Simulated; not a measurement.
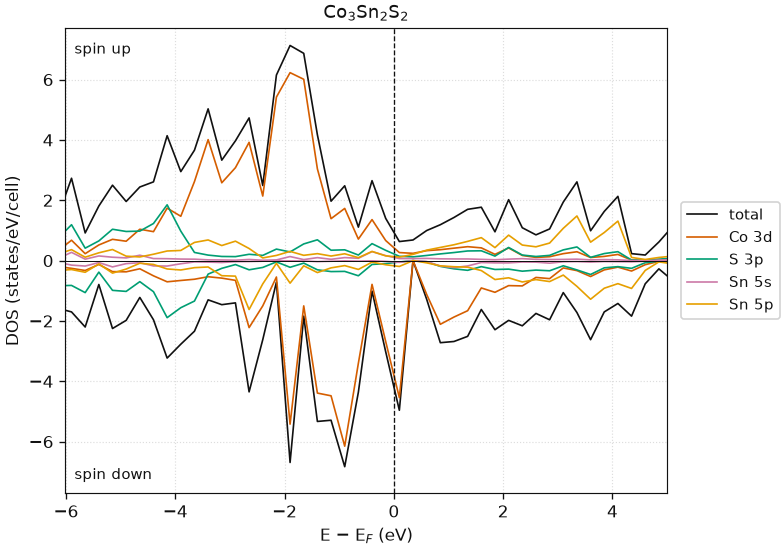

Density of states. Energies are counted from the Fermi level. The partial curves are projected on Löwdin-orthogonalised atomic shells. Spin-down states are drawn negative.

Structure: Co₃Sn₂S₂, space group R-3m, 7 atoms in the cell; a = 5.43 Å, b = 5.43 Å, c = 5.43 Å, α = 59.98°, β = 59.98°, γ = 59.98°.

Method: DFT with r2SCAN, PAW plane waves, spin-polarised, 5×5×5 k mesh, 500 eV cutoff.

Q: Metal or insulator, and how many states lie at the Fermi level?

A: It is a metal. The density of states at the Fermi level isn't well fixed here: it changes fast, and within 0.3 eV it runs from 1.7 to 5.6 per eV and cell.

Q: Is the cell magnetic? Give the net moment.

A: The two spin channels differ: the cell has a net moment of 3.1 μB, with spin up in the majority.

Q: Where is the centre of the Co 3d band?

A: Over the range shown, the centre of the Co 3d weight lies 1.5 eV below the Fermi level, and about 80 % of the shell is filled.

This magnetic state lies 8 meV an atom above the lowest one found.

Timing: the run behind this (7 atoms in its input) took 3.5 min of wall time on one thread (processor not recorded). The program was a development build.
